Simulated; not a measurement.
# AlN (P6_3mc): Be_Al, q = 0

How does the lattice of AlN (P6_3mc) respond to Be_Al at charge 0, and which states lie at the filling edge? The model is a cell of 72 host atoms with 1 Al taken out and 1 Be put in.

Main program and level: unnamed code; plane-wave PAW DFT, r2SCAN and HSE06; relaxation and single points of a defect supercell.

## Step 1: The structure

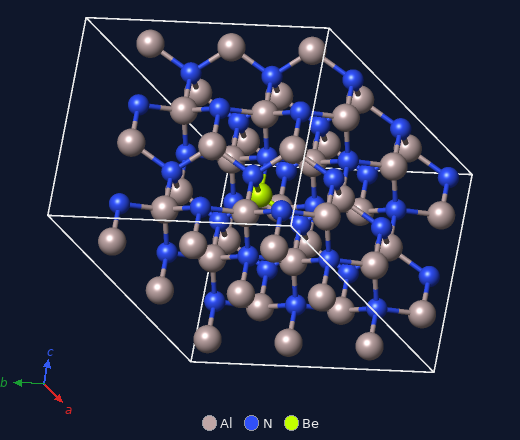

The starting structure, seen from a free direction (aluminium light grey, nitrogen blue, beryllium green). Some periodic images of atoms are drawn too.

The cell holds 72 atoms: 35 Al, 36 N and 1 Be. Cell: a = 9.320 Å, b = 9.320 Å, c = 9.956 Å, α = 90.0°, β = 90.0°, γ = 120.0°. It derives from AlN (space group P6_3mc). Nearest the centre at fractional (0.444, 0.556, 0.500): Be34 at 0.00 Å, N11 at 1.89 Å, N43 at 1.89 Å, N35 at 1.89 Å, N40 at 1.90 Å, Al9 at 3.07 Å, Al13 at 3.07 Å, Al41 at 3.07 Å.

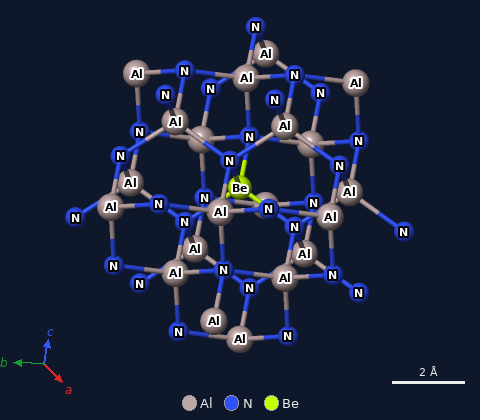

The atoms within 5 Å of the centre.

As a file:

```xyz
72
Lattice="9.3196 0.0000 0.0000 -4.6598 8.0710 0.0000 0.0000 0.0000 9.9565" Properties=species:S:1:pos:R:3 pbc="T T T"
Al    1.5533    0.8968    2.4852
Al    0.0000    1.7936    4.9743
N     1.5533    0.8968    4.3848
N     0.0000    1.7936    1.8957
Al    1.5533    0.8968    7.4634
Al    0.0000    1.7936    9.9525
N     1.5533    0.8968    9.3631
N     0.0000    1.7936    6.8739
Al    0.0000    3.5871    2.4852
Al   -1.5533    4.4839    4.9743
N     0.0000    3.5871    4.3848
N    -1.5533    4.4839    1.8957
Al    0.0000    3.5871    7.4634
Al   -1.5533    4.4839    9.9525
N     0.0000    3.5871    9.3631
N    -1.5533    4.4839    6.8739
Al   -1.5533    6.2774    2.4852
Al   -3.1065    7.1742    4.9743
N    -1.5533    6.2774    4.3848
N    -3.1065    7.1742    1.8957
Al   -1.5533    6.2774    7.4634
Al   -3.1065    7.1742    9.9525
N    -1.5533    6.2774    9.3631
N    -3.1065    7.1742    6.8739
Al    4.6598    0.8968    2.4852
Al    3.1065    1.7936    4.9743
N     4.6598    0.8968    4.3848
N     3.1065    1.7936    1.8957
Al    4.6598    0.8968    7.4634
Al    3.1065    1.7936    9.9525
N     4.6598    0.8968    9.3631
N     3.1065    1.7936    6.8739
Al    3.1065    3.5871    2.4852
Be    1.5533    4.4839    4.9743
N     3.1065    3.5871    4.3848
N     1.5533    4.4839    1.8957
Al    3.1065    3.5871    7.4634
Al    1.5533    4.4839    9.9525
N     3.1065    3.5871    9.3631
N     1.5533    4.4839    6.8739
Al    1.5533    6.2774    2.4852
Al    0.0000    7.1742    4.9743
N     1.5533    6.2774    4.3848
N     0.0000    7.1742    1.8957
Al    1.5533    6.2774    7.4634
Al    0.0000    7.1742    9.9525
N     1.5533    6.2774    9.3631
N     0.0000    7.1742    6.8739
Al    7.7663    0.8968    2.4852
Al    6.2130    1.7936    4.9743
N     7.7663    0.8968    4.3848
N     6.2130    1.7936    1.8957
Al    7.7663    0.8968    7.4634
Al    6.2130    1.7936    9.9525
N     7.7663    0.8968    9.3631
N     6.2130    1.7936    6.8739
Al    6.2130    3.5871    2.4852
Al    4.6598    4.4839    4.9743
N     6.2130    3.5871    4.3848
N     4.6598    4.4839    1.8957
Al    6.2130    3.5871    7.4634
Al    4.6598    4.4839    9.9525
N     6.2130    3.5871    9.3631
N     4.6598    4.4839    6.8739
Al    4.6598    6.2774    2.4852
Al    3.1065    7.1742    4.9743
N     4.6598    6.2774    4.3848
N     3.1065    7.1742    1.8957
Al    4.6598    6.2774    7.4634
Al    3.1065    7.1742    9.9525
N     4.6598    6.2774    9.3631
N     3.1065    7.1742    6.8739
```

Screening for the image-charge correction: ε∞ = (4.49, 4.49, 4.72), ε0 = (8.15, 8.15, 9.65), computed on the host (DFPT, PBEsol, on the r2SCAN cell), and a cell off the functional's own equilibrium shifts the ionic part.

The cell's shortest repeat is 9.3 Å.

The run is spin-polarised, with the moment locked to 1 μB.

## Step 2: Relaxing the atoms, r2SCAN

Each atom starts 0.05 Å or so off its site in a random direction: a symmetric start keeps its symmetry, and would miss off-centre moves and Jahn–Teller distortions. Forces are taken at one point at (¼, ¼, ¼). The electron count is odd, so at least one spin is unpaired; this run locks the moment at 1 μB.

Contents of q0_M1.relax/input.yaml:

```yaml
crystal:
  lattice:
    - [3.10652185, 3.0e-08, 0.0]
    - [-1.55326095, 2.69032682, 0.0]
    - [0.0, 0.0, 4.97823886]
  atoms:
    - { symbol: Al, position: [0.666667, 0.333333, 0.499203] }
    - { symbol: Al, position: [0.333333, 0.666667, 0.999203] }
    - { symbol: "N", position: [0.666667, 0.333333, 0.880797] }
    - { symbol: "N", position: [0.333333, 0.666667, 0.380797] }
  supercell: [3, 3, 2]
  defects: [{ substitution: { at: 33, symbol: Be } }]
basis:
  ecutwfc: 500
  xc_grid: 2
hamiltonian:
  xc: r2scan
  pseudopotentials: { kind: paw, paw: { folder: soft_1 } }
kpoints:
  mp_grid: { grid: [1, 1, 1], shift: [0.25, 0.25, 0.25] }
magnetization:
  spin_polarized: true
  initial_magnetization: 1
  spin_locking: { lock_magnetization: hard }
scf:
  occupations: { method: fixed }
  max_iter: 100
output:
  forces: true
  charged_corrections:
    epsilon: [4.49, 4.49, 4.72]
    static_epsilon: [8.15, 8.15, 9.65]
    defect_position: [0.444444, 0.555556, 0.499602]
relax:
  f_tol: 0.02
  max_steps: 60
  random_displacement: { amplitude: 0.05, seed: 6378 }
checkpoint:
  write: "../q0_M1.relax.run"
  compress: false
  write_wavefunctions: true
  write_every: 100000
```

On the command line:

```bash
dft run input.yaml --threads 8 --pin off --max-ram 18841MiB --backend cpu --events-out ev --progress --plain --runs-dir out
```

Numbers of over 12 decimals in the logs are rounded to 6 here.

What it wrote:

```text
[... repeated set-up lines and file paths are left out, and long positions are rounded to six places ...]
Warning: This run holds its total moment fixed (magnetization.spin_locking.lock_magnetization: hard) and mixes its density by anderson or broyden (scf.mixing.algorithm, typed or taken by auto). [...]
Engine: dft, aarch64-unknown-linux-gnu
Pseudopotentials: kind: paw
Pseudopotential: Al, paw, valence charge 3, recommended cutoff 500 eV (meta_gga), soft_1/Al.paw
Pseudopotential: N, paw, valence charge 5, recommended cutoff 500 eV (meta_gga), soft_1/N.paw
Pseudopotential: Be, paw, valence charge 2, recommended cutoff 500 eV (meta_gga), soft_1/Be.paw
Functional definition: r2SCAN
  parameter k0 = 0.174
  parameter k1 = 0.065
  parameter a1 = 4.9479
  exchange = r2scan_x(k0 = k0, k1 = k1, a1 = a1)
  correlation = r2scan_c
Crystal: 72 atoms, lattice volume = 748.907 Å³
Basis set: ecut = 500 eV, 18913 PW (Γ), exchange–correlation on 144×144×150 points (8 copies of the dense FFT grid, shifted against one another)
Bands: 216, of which v1, the nominal top of the filled ones, is band 144 counted from 1 (143 counted from 0)
Symmetry: 1 space group operations
k-points: 1
Non-local potential: Al, projectors of the file, l = 0: 2, l = 1: 2, l = 2: 1
Non-local potential: N, projectors of the file, l = 0: 2, l = 1: 2, l = 2: 1
Non-local potential: Be, projectors of the file, l = 0: 2, l = 1: 2, l = 2: 1
PAW form: soft (Blöchl's): semilocal exchange-correlation on the pseudo side does not see the compensation charge
PAW frozen core: Al, regenerated for the run's functional (the file was generated under x = pbe(κ = 0.804, μ = 0.219515), c = pbe(β = 0.066725))
PAW frozen core: N, regenerated for the run's functional (the file was generated under x = pbe(κ = 0.804, μ = 0.219515), c = pbe(β = 0.066725))
PAW frozen core: Be, regenerated for the run's functional (the file was generated under x = pbe(κ = 0.804, μ = 0.219515), c = pbe(β = 0.066725))
PAW one-centre angular grid: Al, 302 points (default); XC on 160 Gauss nodes
PAW one-centre angular grid: N, 302 points (default); XC on 160 Gauss nodes
PAW one-centre angular grid: Be, 302 points (default); XC on 224 Gauss nodes
Initial density: superposition of atomic densities (chi_scale 0.1, normalization cell, long waves kept (reshape's long-wave potential 0.04 eV rms))
Starting moments: Σ|m| = 1 μB on 72 of 72 sites
Initial wavefunctions: pseudopotential atomic-orbital guess
Functional: x = r2scan, c = r2scan; τ floored in thin density (d = 2e-4 eV/Å³)
SCF iter   1: F=—  HF=-33009.073386 eV  |F-HF|=—  |Δ(HF+E_count)|=         —  Δρ=6.71e-2 (↑6.71e-2 ↓6.65e-2)  dr2=1.63e2  dr2_τ=4.78e0  dr2_m=1.46e-1  M=1.000 μB ∫|m|=1.005 μB  β_m=1.20  ethr=3.10e-3  ⟨swp⟩=5.0  Hψ=1368  notcnv=0  defer=134
preconditioner: auto → Resta (q_TF=auto, 2.325 Å⁻¹)  ε∞=3.3  [insulator: Δε(μ)=0.097 eV  Ē_g=15.198 eV  n_scr=156 (ndim 8)  ℏωp=23.0 eV  f_vac=0.000  ε∞_Penn≈3.3]
spin=Collinear: Resta preconditioning applied to the charge; magnetization (m = ρ↑ − ρ↓) channel mixes plain (no charge-response kernel on spin).
SCF iter   2: F=—  HF=-32976.625589 eV  |F-HF|=—  |Δ(HF+E_count)|=    3.24e1  Δρ=3.46e-2 (↑3.46e-2 ↓3.44e-2)  dr2=4.38e1  dr2_τ=3.72e-1  dr2_m=1.53e-3  M=1.000 μB ∫|m|=1.142 μB  β_m=1.20  ethr=3.10e-3  ⟨swp⟩=3.0  Hψ=751  notcnv=0  defer=141  κ⁻¹=1.0e0(r=1)
SCF iter   3: F=—  HF=-32972.725158 eV  |F-HF|=—  |Δ(HF+E_count)|=    3.90e0  Δρ=1.77e-2 (↑1.75e-2 ↓1.77e-2)  dr2=5.77e0  dr2_τ=6.25e-2  dr2_m=2.04e-2  M=1.000 μB ∫|m|=1.200 μB  β_m=1.20  ethr=3.10e-3  ⟨swp⟩=2.5  Hψ=602  notcnv=0  defer=140  κ⁻¹=6.2e-2(r=2)
SCF iter   4: F=—  HF=-32973.352082 eV  |F-HF|=—  |Δ(HF+E_count)|=   6.27e-1  Δρ=1.18e-2 (↑1.18e-2 ↓1.18e-2)  dr2=2.17e0  dr2_τ=3.08e-2  dr2_m=6.34e-4  M=1.000 μB ∫|m|=1.183 μB  β_m=1.20  ethr=2.01e-3  ⟨swp⟩=2.0  Hψ=454  notcnv=0  defer=139  κ⁻¹=6.9e-3(r=3)
SCF iter   5: F=—  HF=-32973.553481 eV  |F-HF|=—  |Δ(HF+E_count)|=   2.01e-1  Δρ=4.50e-3 (↑2.04e-3 ↓4.50e-3)  dr2=3.13e-1  dr2_τ=4.98e-3  dr2_m=2.70e-2  M=1.000 μB ∫|m|=1.198 μB  β_m=1.20  ethr=7.57e-4  ⟨swp⟩=2.0  Hψ=418  notcnv=0  defer=139  κ⁻¹=7.4e-4(r=4)
SCF iter   6: F=—  HF=-32973.548986 eV  |F-HF|=—  |Δ(HF+E_count)|=   4.50e-3  Δρ=2.96e-3 (↑1.68e-3 ↓2.96e-3)  dr2=1.68e-1  dr2_τ=1.85e-3  dr2_m=7.55e-3  M=1.000 μB ∫|m|=1.182 μB  β_m=1.20  ethr=1.09e-4  ⟨swp⟩=2.0  Hψ=411  notcnv=0  defer=140  κ⁻¹=3.3e-4(r=5)
SCF iter   7: F=—  HF=-32973.546718 eV  |F-HF|=—  |Δ(HF+E_count)|=   2.27e-3  Δρ=7.53e-4 (↑7.00e-4 ↓7.53e-4)  dr2=7.95e-3  dr2_τ=2.10e-4  dr2_m=2.09e-4  M=1.000 μB ∫|m|=1.173 μB  β_m=1.20  ethr=5.86e-5  ⟨swp⟩=2.5  Hψ=458  notcnv=0  defer=141  κ⁻¹=1.3e-5(r=6)
SCF iter   8: F=—  HF=-32973.546669 eV  |F-HF|=—  |Δ(HF+E_count)|=   4.92e-5  Δρ=4.48e-4 (↑4.43e-4 ↓4.48e-4)  dr2=2.87e-3  dr2_τ=6.04e-5  dr2_m=3.22e-5  M=1.000 μB ∫|m|=1.175 μB  β_m=1.20  ethr=2.77e-6  ⟨swp⟩=2.0  Hψ=653  notcnv=0  defer=141  κ⁻¹=1.2e-5(r=7)
SCF iter   9: F=—  HF=-32973.547349 eV  |F-HF|=—  |Δ(HF+E_count)|=   6.80e-4  Δρ=2.73e-4 (↑1.87e-4 ↓2.73e-4)  dr2=1.12e-3  dr2_τ=1.76e-5  dr2_m=7.66e-5  M=1.000 μB ∫|m|=1.175 μB  β_m=1.20  ethr=1.00e-6  ⟨swp⟩=2.5  Hψ=554  notcnv=0  defer=141  κ⁻¹=3.4e-6(r=8)
SCF iter  10: F=—  HF=-32973.547428 eV  |F-HF|=—  |Δ(HF+E_count)|=   7.92e-5  Δρ=1.52e-4 (↑1.19e-4 ↓1.52e-4)  dr2=3.97e-4  dr2_τ=5.49e-6  dr2_m=1.79e-5  M=1.000 μB ∫|m|=1.174 μB  β_m=1.20  ethr=3.91e-7  ⟨swp⟩=2.0  Hψ=519  notcnv=0  defer=141  κ⁻¹=6.4e-6(r=8)
SCF iter  11: F=—  HF=-32973.547514 eV  |F-HF|=—  |Δ(HF+E_count)|=   8.63e-5  Δρ=5.63e-5 (↑3.28e-5 ↓5.63e-5)  dr2=4.76e-5  dr2_τ=9.87e-7  dr2_m=4.53e-6  M=1.000 μB ∫|m|=1.174 μB  β_m=1.20  ethr=1.38e-7  ⟨swp⟩=2.0  Hψ=542  notcnv=0  defer=141  κ⁻¹=9.1e-6(r=8)
SCF iter  12: F=—  HF=-32973.547513 eV  |F-HF|=—  |Δ(HF+E_count)|=   1.10e-6  Δρ=2.77e-5 (↑2.48e-5 ↓2.77e-5)  dr2=1.28e-5  dr2_τ=2.61e-7  dr2_m=2.15e-7  M=1.000 μB ∫|m|=1.173 μB  β_m=1.20  ethr=1.66e-8  ⟨swp⟩=2.0  Hψ=523  notcnv=0  defer=141  κ⁻¹=2.3e-6(r=8)
SCF iter  13: F=—  HF=-32973.547507 eV  |F-HF|=—  |Δ(HF+E_count)|=   5.83e-6  Δρ=1.64e-5 (↑1.40e-5 ↓1.64e-5)  dr2=3.26e-6  dr2_τ=9.69e-8  dr2_m=1.68e-7  M=1.000 μB ∫|m|=1.173 μB  β_m=1.20  ethr=3.48e-9  ⟨swp⟩=3.0  Hψ=939  notcnv=0  κ⁻¹=6.1e-6(r=8)
SCF iter  14: F=-32973.547506 eV  HF=-32973.547507 eV  |F-HF|=7.28e-7  |Δ(HF+E_count)|=   8.22e-7  Δρ=9.73e-6 (↑9.32e-6 ↓9.73e-6)  dr2=1.12e-6  dr2_τ=3.60e-8  dr2_m=1.96e-8  M=1.000 μB ∫|m|=1.173 μB  ethr=1.14e-9  ⟨swp⟩=2.5  Hψ=728  notcnv=0
SCF 1 converged in 14 iterations: F = -32973.547506 eV  dr2 = 1.12e-6
[...]
relax step   4: F+E_penalty+E_count = -32975.94220398 eV  Δ(F+E_penalty+E_count) = -7.230e-2 eV  max|allowed force component| = 3.429e-1 eV/Å  Δτ_max = 0.1311 Å  (7 SCF iters, dr2 threshold 3.78e-5 eV, accepted)
relax step   5: F+E_penalty+E_count = -32975.96593262 eV  Δ(F+E_penalty+E_count) = -2.373e-2 eV  max|allowed force component| = 1.295e-1 eV/Å  Δτ_max = 0.0752 Å  (7 SCF iters, dr2 threshold 2.30e-5 eV, accepted)
relax step   6: F+E_penalty+E_count = -32975.96912325 eV  Δ(F+E_penalty+E_count) = -3.191e-3 eV  max|allowed force component| = 2.896e-2 eV/Å  Δτ_max = 0.0175 Å  (6 SCF iters, dr2 threshold 2.39e-6 eV, accepted)
SCF iter   1: F=—  HF=-32975.969335 eV  |F-HF|=—  |Δ(HF+E_count)|=         —  Δρ=3.08e-4 (↑1.29e-4 ↓3.08e-4)  dr2=4.80e-4  dr2_τ=2.29e-4  dr2_m=1.96e-4  M=1.000 μB ∫|m|=1.173 μB  β_m=1.20  ethr=8.07e-7  ⟨swp⟩=4.5  Hψ=840  notcnv=0  defer=141
SCF iter   2: F=—  HF=-32975.969959 eV  |F-HF|=—  |Δ(HF+E_count)|=   6.24e-4  Δρ=1.15e-4 (↑1.15e-4 ↓9.16e-5)  dr2=1.88e-4  dr2_τ=1.72e-6  dr2_m=4.25e-6  M=1.000 μB ∫|m|=1.173 μB  β_m=1.20  ethr=1.67e-7  ⟨swp⟩=2.0  Hψ=736  notcnv=0  defer=135  κ⁻¹=1.0e0(r=1)
SCF iter   3: F=—  HF=-32975.969940 eV  |F-HF|=—  |Δ(HF+E_count)|=   1.88e-5  Δρ=6.34e-5 (↑6.20e-5 ↓6.34e-5)  dr2=6.87e-5  dr2_τ=6.20e-7  dr2_m=2.67e-7  M=1.000 μB ∫|m|=1.173 μB  β_m=1.20  ethr=6.54e-8  ⟨swp⟩=1.5  Hψ=405  notcnv=0  defer=132  κ⁻¹=7.0e-2(r=2)
SCF iter   4: F=—  HF=-32975.969436 eV  |F-HF|=—  |Δ(HF+E_count)|=   5.05e-4  Δρ=2.28e-5 (↑2.28e-5 ↓2.03e-5)  dr2=7.58e-6  dr2_τ=1.02e-7  dr2_m=1.20e-7  M=1.000 μB ∫|m|=1.173 μB  β_m=1.20  ethr=2.39e-8  ⟨swp⟩=2.5  Hψ=508  notcnv=0  defer=132  κ⁻¹=8.3e-3(r=3)
SCF iter   5: F=—  HF=-32975.969437 eV  |F-HF|=—  |Δ(HF+E_count)|=   1.19e-6  Δρ=1.15e-5 (↑1.10e-5 ↓1.15e-5)  dr2=2.05e-6  dr2_τ=2.99e-8  dr2_m=2.03e-8  M=1.000 μB ∫|m|=1.173 μB  β_m=1.20  ethr=2.64e-9  ⟨swp⟩=2.0  Hψ=472  notcnv=0  defer=132  κ⁻¹=2.8e-3(r=4)
SCF iter   6: F=—  HF=-32975.969438 eV  |F-HF|=—  |Δ(HF+E_count)|=   7.92e-7  Δρ=5.79e-6 (↑4.89e-6 ↓5.79e-6)  dr2=4.85e-7  dr2_τ=4.00e-9  dr2_m=3.62e-9  M=1.000 μB ∫|m|=1.173 μB  β_m=1.20  ethr=7.15e-10  ⟨swp⟩=2.0  Hψ=552  notcnv=0  defer=132  κ⁻¹=2.1e-4(r=5)
SCF iter   7: F=-32975.969438 eV  HF=-32975.969438 eV  |F-HF|=2.80e-8  |Δ(HF+E_count)|=   7.67e-8  Δρ=1.99e-6 (↑1.99e-6 ↓1.76e-6)  dr2=6.24e-8  dr2_τ=1.22e-9  dr2_m=1.38e-9  M=1.000 μB ∫|m|=1.173 μB  ethr=3.48e-11  ⟨swp⟩=1.5  Hψ=1078  notcnv=0
SCF 7 converged in 7 iterations: F = -32975.969438 eV  dr2 = 6.24e-8
relax step   7: F+E_penalty+E_count = -32975.96943770 eV  Δ(F+E_penalty+E_count) = -3.144e-4 eV  max|allowed force component| = 1.363e-2 eV/Å  Δτ_max = 0.0059 Å  (7 SCF iters, accepted)
NSCF: frozen V_eff on 1 k-points
the band table was solved once a step of the walk had ended and its energy, with any forces and stress, was formed, with the checks that follow a solve (2372 applications of the Hamiltonian). They found nothing against the state; [...]
iter 1 solved again at ethr=2.18e-11 eV; its pass at ethr=3.10e-3 eV (dr2=6.25e-8 eV) is discarded
SCF iter   1: F=—  HF=-32975.969438 eV  |F-HF|=—  |Δ(HF+E_count)|=         —  Δρ=2.00e-6 (↑2.00e-6 ↓1.76e-6)  dr2=6.24e-8  dr2_τ=1.22e-9  dr2_m=1.38e-9  M=1.000 μB ∫|m|=1.173 μB  β_m=1.20  ethr=2.18e-11  ⟨swp⟩=1.0  Hψ=1204  notcnv=0
SCF iter   2: F=-32975.969438 eV  HF=-32975.969438 eV  |F-HF|=1.65e-8  |Δ(HF+E_count)|=   1.60e-8  Δρ=1.38e-6 (↑1.35e-6 ↓1.38e-6)  dr2=3.58e-8  dr2_τ=3.07e-10  dr2_m=5.39e-11  M=1.000 μB ∫|m|=1.173 μB  ethr=2.17e-11  ⟨swp⟩=2.5  Hψ=728  notcnv=0
SCF 8 converged in 2 iterations: F = -32975.969438 eV  dr2 = 3.58e-8
NSCF: frozen V_eff on 1 k-points
the band table was solved once a step of the walk had ended and its energy, with any forces and stress, was formed, with the checks that follow a solve (1571 applications of the Hamiltonian). They found nothing against the state; [...]
SCF converged after 2 iterations
Stability not checked: this state was not tested for a lower state beside it, because the mixer in use, unlike msr1, does not test its closes by its own steps (another_mixer; see scf.mixing.algorithm and scf.lower_state_search)
Magnetization: 1.0000 μB (144.0000 up, 143.0000 down)
Absolute magnetization: 1.1754 μB (∫|ρ↑−ρ↓|, with the PAW one-centre terms)
Spin contamination: 0.0064 ħ² per cell (⟨S²⟩ above its minimum at these occupations)
Per-site moments (μB) at R_I (Å): [(4.926705807574931e-5, 0.778901), (-0.000131203, 0.776697), (0.000501058, 0.776697), [... 69 left out ...]
Free energy (F): -32975.969438 eV
Harris-Foulkes:  -32975.969438 eV  (|F-HF|=1.65e-8)
Internal energy: -32975.969438 eV  (E = F + TS)
E sigma→0 (E₀):  -32975.969438 eV
Fermi energy:    6.567029 (↑ 6.567029, ↓ 6.555766) eV
--- Per-component energies (eV) ---
  E_band       = 377.162159
  E_kinetic    = 5663.766246
  E_local      = -7607.586627  (includes V_loc(G=0)·N_el)
  E_nonlocal   = 1564.900587
  E_hartree    = 2820.894468
  E_xc         = -3446.993214
  E_vxc        = -4229.240996  (∫ρ·V_xc dr)
  E_paw        = -21363.463199  (= ΣΔE_a)
  E_vpaw       = -882.399320  (= ΣTr[D̂ρ^β])
  E_aug_tail   = 0.000451  (compensation charges beyond the density's cutoff)
  E_vtau       = 225.933185  (kinetic-family band-sum trace: ∫τ·v_τ [+ j·A + Jᵃ·Aᵃ] dr)
  E_ewald      = -10604.308005
  E_core_change = -3.180143  (= ΣΔE_core)
  E_smearing   = -0.000000  (= −TS)
  E_closure    = 0.000000  (closes the sum)
  Σ components = -32975.969438   (vs F -32975.969438, Δ=0.00e0)
--- Forces (eV/Å), atoms counted from 1 ---
  atom   1  Al     0.00079539    -0.00076893    -0.00063470
  atom   2  Al     0.00458917    -0.00267119     0.00431874
  [... 6 atoms left out ...]
  atom   9  Al    -0.00119834     0.00035355    -0.00273367
  [... 1 atom left out ...]
  atom  11  N     -0.00913812    -0.00286401    -0.00928857
  [... 1 atom left out ...]
  atom  13  Al     0.00502237     0.00175274    -0.00026006
  [... 20 atoms left out ...]
  atom  34  Be     0.00996932     0.00422176     0.00018452
  atom  35  N      0.00016940    -0.00624318    -0.00354535
  [... 1 atom left out ...]
  atom  37  Al    -0.00740825     0.00291092    -0.00391428
  [... 2 atoms left out ...]
  atom  40  N      0.00042003     0.00038495     0.01390773
  atom  41  Al     0.00023634     0.00089876     0.00257174
  [... 1 atom left out ...]
  atom  43  N     -0.00459149     0.00303787    -0.00358781
  [... 1 atom left out ...]
  atom  45  Al     0.00041074    -0.00788679    -0.00406284
  [... 27 atoms left out ...]
  max |Σ_I F_I| component: 2.09e-2 eV/Å
--- Band table (eV) ---
  k-point 0 ↑: bands = ["-8.8957", "-8.6126", "-8.5352", "-8.4139", [... 208 left out ...] "17.6613", "17.6667", "17.7350", "17.8685"]
  k-point 0 ↓: bands = ["-8.8384", "-8.5301", "-8.5019", "-8.3783", [... 208 left out ...] "17.6702", "17.6776", "17.7386", "18.0021"]
--- Relaxed structure (7 steps of the walk, 7 accepted, 0 SCFs on fresh bases) ---
  F+E_penalty+E_count = -32975.96943770 eV   max|allowed force component| = 1.363e-2 eV/Å
  atoms:
    - { symbol: Al, position: [0.222759, 0.111649, 0.250357] }
    - { symbol: Al, position: [0.115260, 0.226188, 0.498993] }
    [... 6 atoms left out ...]
    - { symbol: Al, position: [0.223734, 0.445598, 0.251051] }
    [... 1 atom left out ...]
    - { symbol: N, position: [0.232016, 0.450104, 0.442129] }
    [... 1 atom left out ...]
    - { symbol: Al, position: [0.216675, 0.442054, 0.749528] }
    [... 20 atoms left out ...]
    - { symbol: Be, position: [0.445166, 0.556032, 0.462065] }
    - { symbol: N, position: [0.551431, 0.449923, 0.442081] }
    [... 1 atom left out ...]
    - { symbol: Al, position: [0.559236, 0.442073, 0.749720] }
    [... 2 atoms left out ...]
    - { symbol: N, position: [0.445176, 0.556119, 0.712135] }
    - { symbol: Al, position: [0.555731, 0.777566, 0.251052] }
    [... 1 atom left out ...]
    - { symbol: N, position: [0.551277, 0.769361, 0.442148] }
    [... 1 atom left out ...]
    - { symbol: Al, position: [0.559254, 0.784623, 0.749659] }
    [... 27 atoms left out ...]
```

Run time: 1.7 min. Hardware: 8 threads of Arm Neoverse V2, shared host; peak memory 2.7 GiB; 13 min of CPU time.

(Part 1 of 2 ends here.)

[Logs are printed without paths, hosts, clocks, repeated set-up lines and the standing remarks that a program may print on its own settings, such as how far it seeks lower states.]

[Hosts, paths, dates, database ids (printed as entryN), source tags and the programs' standing remarks are cut or masked in the printed files.]

[A defect's name tells the site on which it was built; relaxed atoms can leave that site.]

[For some hosts the program warned that the k-mesh of the response run may be too coarse for force constants and the static dielectric constant; such warnings are not shown here.]
